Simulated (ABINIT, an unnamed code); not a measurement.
# A GW chain in ABINIT: SrAlSiH (P3m1), part 3 of 3

Aim: the G0W0 gap of SrAlSiH (P3m1) on LDA, step by step.

ABINIT 10.8.3; LDA and many-body steps on it, plane waves. Known limits of the many-body steps: not at the basis limit; no spin-orbit coupling; coarse k mesh.

So far. Step 3 (Bands along the symmetry lines): The gap is 0.528 eV, −0.005 eV from the run before at this level. Step 4 (Empty states on the mesh, 3×3×2 mesh, 84 bands): On this mesh the gap is 0.899 eV. The earlier step found 0.533 eV, so this mesh misses an edge.

### Step 5. Screening, 3×3×2 mesh, 78 bands, screening to 119.7 eV

The RPA dielectric matrix is built and inverted for each q.

This step: RPA screening on LDA, plane waves, norm-conserving pseudopotentials.

Input file run.abi:

```
acell 3*1.0 Angstrom
rprim 
  4.229390707967 0.000000000008 0.000000000000
  -2.114695353990 3.662759795625 0.000000000000
  0.000000000000 0.000000000000 4.964784000000
ntypat 4
znucl 38 13 14 1
natom 4
typat 1 2 3 4
xred 
  0.000000000000 0.000000000000 0.000185000000
  0.666666666667 0.333333333333 0.460426000000
  0.333333333333 0.666666666667 0.554735000000
  0.666666666667 0.333333333333 0.107654000000
pp_dirpath "pseudos"
pseudos "Sr.upf, Al.upf, Si.upf, H.upf"
ecut 31
ngkpt 3 3 2
nshiftk 1
shiftk 0 0 0
kptopt 1
chksymbreak 0
istwfk *1
occopt 1
irdwfk 1
optdriver 3
nband 78
ecuteps 4.4
inclvkb 2
awtr 1
symchi 1
indata_prefix "in"
outdata_prefix "out"
tmpdata_prefix "tmp"
```

On the command line:

```console
OMP_NUM_THREADS=1 mpirun -n 4 abinit run.abi > log
```

Numbers of over 12 decimals in the logs are rounded to 6 here.

What it wrote:

```text
.Version 10.8.3 of ABINIT. v10.8.2 released Aug 2026.

 Symmetries : space group P3 m 1 (#156); Bravais hP (primitive hexag.)
[... echo of the input left out ...]
== DATASET  1 ==================================================================
-   mpi_nproc: 4, omp_nthreads: 1 (-1 if OMP is not activated)

--- !DatasetInfo
iteration_state: {dtset: 1, }
dimensions: {natom: 4, nkpt: 6, mband: 78, nsppol: 1, nspinor: 1, nspden: 1, mpw: 4308, }
cutoff_energies: {ecut:  31.0, pawecutdg:  -1.0, }
electrons: {nelect:   1.80000000E+01, charge:   0.00000000E+00, occopt:   1.00000000E+00, tsmear:   1.00000000E-02, }

 SCREENING: Calculation of the susceptibility and dielectric matrices

 Based on a program developped by R.W. Godby, V. Olevano, G. Onida, and L. Reining.
 Incorporated in ABINIT by V. Olevano, G.-M. Rignanese, and M. Torrent.
.Using double precision arithmetic ; gwpc =  8

[... cell and pseudopotentials left out ...]
--------------------------------------------------------------------------------

 ==== K-mesh for the wavefunctions ====
 Number of points in the irreducible wedge :     6
[... list of points left out ...]
 Together with  6 symmetry operations and time-reversal symmetry
 yields    18 points in the full Brillouin Zone.

 ==== Q-mesh for the screening function ====
 Number of points in the irreducible wedge :     6
[... list of points left out ...]
 Together with  6 symmetry operations and time-reversal symmetry
 yields    18 points in the full Brillouin Zone.

 setmesh: FFT mesh size selected  =    24x   24x   32
          total number of points  =        18432

 vcoul_init : cutoff-mode = AUXILIARY_FUNCTION
 q-points for optical limit:   1
     1)      0.000010    0.000020    0.000030

- screening: taking advantage of time-reversal symmetry
- Maximum band index for partially occupied states nbvw = 9
- Remaining bands to be divided among processors   nbcw = 69
- Number of bands treated by each node ~17

 Number of electrons calculated from density =   18.0000; Expected =   18.0000
 average of density, n =  0.034681
 r_s =    1.9023
 omega_plasma =   17.9639 [eV]

 calculating chi0 at frequencies [eV] :
  1    0.000000E+00    0.000000E+00
  2    0.000000E+00    1.796388E+01

--------------------------------------------------------------------------------
  q-point number  1        q = ( 0.000000, 0.000000, 0.000000) [r.l.u.]
--------------------------------------------------------------------------------
[... chi0 elements left out ...]
 For q-point:  0.000010 0.000020 0.000030
  dielectric constant =  21.3565
  dielectric constant without local fields =  24.1726

  Average fulfillment of the sum rule on Im[epsilon] for q-point    1 :     76.41  [%]
[... wings left out ...]
  q-point number  2        q = ( 0.333333, 0.000000, 0.000000) [r.l.u.]
--------------------------------------------------------------------------------
[... chi0 elements left out ...]
  Average fulfillment of the sum rule on Im[epsilon] for q-point    2 :     83.62  [%]

 [... 4 further q-points ...]
```

Numbers from this step:

| Property | Result |
| --- | --- |
| ε∞ with local fields, on this mesh, along the program's q direction | 21.36 |
| the same without local fields | 24.17 |
| plasma frequency | 17.96 eV |
| plane waves in the screening matrix | 225 |

Local fields lower ε∞ by 12 %. On a Γ-centred mesh this coarse the value itself is usually too large, while a short band sum pulls it down.

### Step 6. Self-energy, 3×3×2 mesh, 78 bands, screening to 119.7 eV

The self-energy is evaluated for the states that the input lists, and the levels follow from it, in one-shot runs by the linearised quasiparticle equation.

This step: G0W0 on LDA, plane waves, norm-conserving pseudopotentials.

Edit run.abi of step 5 so:

```diff
@@ -25,8 +25,19 @@
 irdwfk 1
-optdriver 3
+optdriver 4
 nband 78
+gwcalctyp 0
+ecutsigx 31
+symsigma 1
+nkptgw 3
+kptgw 
+  0.0000000000 0.0000000000 0.5000000000
+  0.3333333333 0.0000000000 0.0000000000
+  0.0000000000 0.0000000000 0.0000000000
+bdgw 
+  7 11
+  8 11
+  8 12
 ecuteps 4.4
-inclvkb 2
-awtr 1
-symchi 1
+irdscr 1
+ppmodel 1
 indata_prefix "in"
```

What it wrote:

```text
.Version 10.8.3 of ABINIT. v10.8.2 released Aug 2026.

 Symmetries : space group P3 m 1 (#156); Bravais hP (primitive hexag.)
[... echo of the input left out ...]
== DATASET  1 ==================================================================
-   mpi_nproc: 4, omp_nthreads: 1 (-1 if OMP is not activated)

--- !DatasetInfo
iteration_state: {dtset: 1, }
dimensions: {natom: 4, nkpt: 6, mband: 78, nsppol: 1, nspinor: 1, nspden: 1, mpw: 4308, }
cutoff_energies: {ecut:  31.0, pawecutdg:  -1.0, }
electrons: {nelect:   1.80000000E+01, charge:   0.00000000E+00, occopt:   1.00000000E+00, tsmear:   1.00000000E-02, }

 SIGMA: Calculation of the GW corrections

 Based on a program developped by R.W. Godby, V. Olevano, G. Onida, and L. Reining.
 Incorporated in ABINIT by V. Olevano, G.-M. Rignanese, and M. Torrent.
.Using double precision arithmetic ; gwpc =  8

[... cell and pseudopotentials left out ...]
--------------------------------------------------------------------------------

 ==== K-mesh for the wavefunctions ====
 Number of points in the irreducible wedge :     6
[... list of points left out ...]
 Together with  6 symmetry operations and time-reversal symmetry
 yields    18 points in the full Brillouin Zone.

 ==== Q-mesh for screening function ====
 Number of points in the irreducible wedge :     6
[... list of points left out ...]
 Together with  6 symmetry operations and time-reversal symmetry
 yields    18 points in the full Brillouin Zone.

 vcoul_init : cutoff-mode = AUXILIARY_FUNCTION
 q-points for optical limit:   1
     1)      0.000010    0.000020    0.000030
 setmesh: FFT mesh size selected  =    36x   36x   48
          total number of points  =        62208

 Number of electrons calculated from density =   18.0000; Expected =   18.0000
 average of density, n =  0.034681
 r_s =    1.9023
 omega_plasma =   17.9639 [eV]

 === KS Band Gaps ===
  >>>> For spin  1
   Minimum direct gap =   1.7238 [eV], located at k-point      :   0.0000  0.0000  0.5000
   Fundamental gap    =   0.8989 [eV], Top of valence bands at :   0.0000  0.0000  0.5000
                                       Bottom of conduction at :   0.3333  0.0000  0.0000
 SIGMA fundamental parameters:
 PLASMON POLE MODEL  1
 number of plane-waves for SigmaX                 4265
 number of plane-waves for SigmaC and W            225
 number of plane-waves for wavefunctions          4265
 number of bands                                    78
 number of independent spin polarizations            1
 number of spinorial components                      1
 number of k-points in IBZ                           6
 number of q-points in IBZ                           6
 number of symmetry operations                       6
 number of k-points in BZ                           18
 number of q-points in BZ                           18
 number of frequencies for dSigma/dE                 9
 frequency step for dSigma/dE [eV]                0.25
 number of omega for Sigma on real axis              0
 max omega for Sigma on real axis  [eV]           0.00
 zcut for avoiding poles [eV]                     0.10

 EPSILON^-1 parameters (SCR file):
 dimension of the eps^-1 matrix on file            225
 dimension of the eps^-1 matrix used               225
 number of plane-waves for wavefunctions          4265
 number of bands                                    78
 number of q-points in IBZ                           6
 number of frequencies                               2
 number of real frequencies                          1
 number of imag frequencies                          1

 matrix elements of self-energy operator (all in [eV])

 Perturbative Calculation

--- !SelfEnergy_ee
iteration_state: {dtset: 1, }
kpoint     : [   0.000,    0.000,    0.500, ]
spin       : 1
KS_gap     :    1.724
QP_gap     :    2.443
Delta_QP_KS:    0.719
data: !SigmaeeData |
     Band     E0 <VxcDFT>   SigX SigC(E0)      Z dSigC/dE  Sig(E)    E-E0       E
        7   5.307 -10.362 -12.055   1.303   0.755  -0.324 -10.657  -0.294   5.013
        8   5.307 -10.362 -12.055   1.303   0.755  -0.324 -10.657  -0.294   5.013
        9   5.592 -10.313 -11.668   1.067   0.761  -0.314 -10.532  -0.219   5.372
       10   7.316  -9.701  -5.271  -3.784   0.773  -0.293  -9.201   0.500   7.815
       11   7.316  -9.701  -5.271  -3.784   0.773  -0.293  -9.201   0.500   7.815

--- !SelfEnergy_ee
iteration_state: {dtset: 1, }
kpoint     : [   0.333,    0.000,    0.000, ]
spin       : 1
KS_gap     :    1.837
QP_gap     :    2.291
Delta_QP_KS:    0.453
data: !SigmaeeData |
     Band     E0 <VxcDFT>   SigX SigC(E0)      Z dSigC/dE  Sig(E)    E-E0       E
        8   4.262 -10.088 -12.125   1.630   0.750  -0.334 -10.393  -0.306   3.956
        9   4.653  -9.594 -10.850   1.075   0.759  -0.317  -9.731  -0.137   4.516
       10   6.491  -9.134  -5.164  -3.561   0.773  -0.294  -8.818   0.316   6.807
       11   7.790  -9.324  -5.027  -3.864   0.775  -0.290  -8.988   0.336   8.126

--- !SelfEnergy_ee
iteration_state: {dtset: 1, }
kpoint     : [   0.000,    0.000,    0.000, ]
spin       : 1
KS_gap     :    2.108
QP_gap     :    2.593
Delta_QP_KS:    0.485
data: !SigmaeeData |
     Band     E0 <VxcDFT>   SigX SigC(E0)      Z dSigC/dE  Sig(E)    E-E0       E
        8   4.924 -10.190 -11.812   1.313   0.757  -0.321 -10.424  -0.234   4.690
        9   4.924 -10.190 -11.812   1.313   0.757  -0.321 -10.424  -0.234   4.690
       10   7.032  -9.222  -5.044  -3.851   0.767  -0.304  -8.971   0.251   7.283
       11   8.508  -9.456  -4.949  -4.056   0.763  -0.311  -9.112   0.344   8.852
       12   8.508  -9.456  -4.949  -4.056   0.763  -0.311  -9.112   0.344   8.852

== END DATASET(S) ==============================================================
================================================================================

 -outvars: echo values of variables after computation  --------
           etotal      0.0000000000E+00
            nband          78
             nkpt           6
          spgroup         156
 [... the other variables as echoed above ...]

 Calculation completed.
```

This step gave:

```yaml
g0w0_gap_on_the_points_computed: 1.435 eV
starting_gap_on_the_mesh: 0.8991 eV
k_of_the_valence_top: 0, 0, 0.5
k_of_the_conduction_bottom: 0.3333, 0, 0
z_at_the_valence_top: 0.761
z_at_the_conduction_bottom: 0.773
least_direct_g0w0_gap_on_the_computed_points: 2.291 eV
```

The gap on the mesh goes from 0.90 eV to 1.44 eV, a correction of +0.54 eV. The start differs from the 0.53 eV found before because the two sample other k points.

Limits: finite bands, cutoff and mesh; no spin-orbit coupling; coarse k mesh. v1 is the top filled band, c1 the lowest empty one. Levels before and after the correction, in eV, zero at the valence-band top of each column:

```csv
,conduction bottom,valence top
Kohn-Sham,0.90,0.00
G0W0,1.44,0.00
```

```csv
,level,energy (eV)
Kohn-Sham,(0 0 0.5) v3-v2,-0.284
Kohn-Sham,(0 0 0.5) v1,0.000
Kohn-Sham,(0 0 0.5) c1-c2,1.724
Kohn-Sham,(0.333 0 0) v2,-1.330
Kohn-Sham,(0.333 0 0) v1,-0.939
Kohn-Sham,(0.333 0 0) c1,0.899
Kohn-Sham,(0.333 0 0) c2,2.198
G0W0,(0 0 0.5) v3-v2,-0.359
G0W0,(0 0 0.5) v1,0.000
G0W0,(0 0 0.5) c1-c2,2.443
G0W0,(0.333 0 0) v2,-1.416
G0W0,(0.333 0 0) v1,-0.856
G0W0,(0.333 0 0) c1,1.435
G0W0,(0.333 0 0) c2,2.754
```

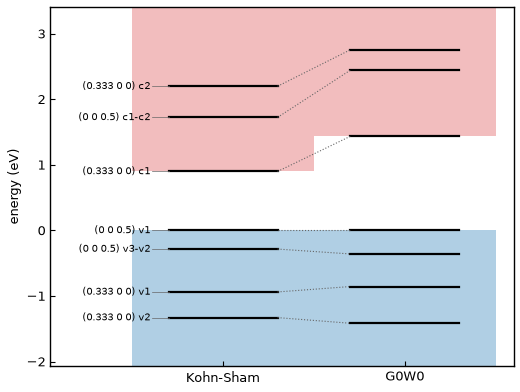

Levels before and after the correction. Shaded: valence and conduction bands.

### Step 8. Outcome

```yaml
lda_gap: 0.53 eV, indirect
g0w0_gap_on_the_mesh: 1.44 eV
g0w0_gap_over_the_zone_rigid_shift: 1.06 eV
gw_settings: 3×3×2 mesh, 78 bands, screening to 119.7 eV, Godby-Needs plasmon pole
known_limits: not at the basis limit; no spin-orbit coupling; coarse k mesh
```

G0W0 moves the gap on the mesh from 0.90 eV to 1.44 eV (+0.54 eV), with Z of 0.76 and 0.77 at the edges. The mesh misses the band edges by 0.37 eV in all; a rigid shift gives 1.06 eV for the zone. Local fields lower the RPA ε∞ on this mesh from 24.17 to 21.36; a Γ-centred mesh this coarse tends to raise both, most where the direct gap is narrow, while a short band sum lowers them. Only 3 of the mesh's irreducible points were corrected, so a valley elsewhere could overtake. Bands and cutoff are finite, so the gap is not at the basis limit. The miss can reach some tenths of an eV and take either sign; the mesh is an error of its own. In the G0W0 run levels were corrected at 3 k points alone, so a gap called «on the mesh» is the least over those, and an edge elsewhere would be missed. A denser mesh or path gives a starting gap of 0.53 eV: the GW mesh misses a band edge, so its gaps are not the fundamental one. The 3×3×2 mesh is coarse for this cell, which bears on the long-range parts of exchange and screening. The many-body steps are scalar-relativistic: spin-orbit coupling is not in them.

[Paths, hosts, dates, memory and timing lines, banners, echoed tables and standing remarks are left out of the program output.]

[Logs are printed without paths, hosts, clocks, repeated set-up lines and the standing remarks that a program may print on its own settings, such as how far it seeks lower states.]

[Runs of the session that timed out or met a known fault of the program may be left out.]

[Hosts, paths, dates, database ids (printed as entryN), source tags and the programs' standing remarks are cut or masked in the printed files.]

[G0W0 gaps are taken among the corrected bands and points alone; a level outside them can change the order at an edge.]

[Where the unnamed code stands beside ABINIT at settings called matched, ABINIT's density can come from a denser mesh and the files from another edition; pairs whose starting gaps differed by over 0.03 eV were left out, so agreement reads better than it is.]
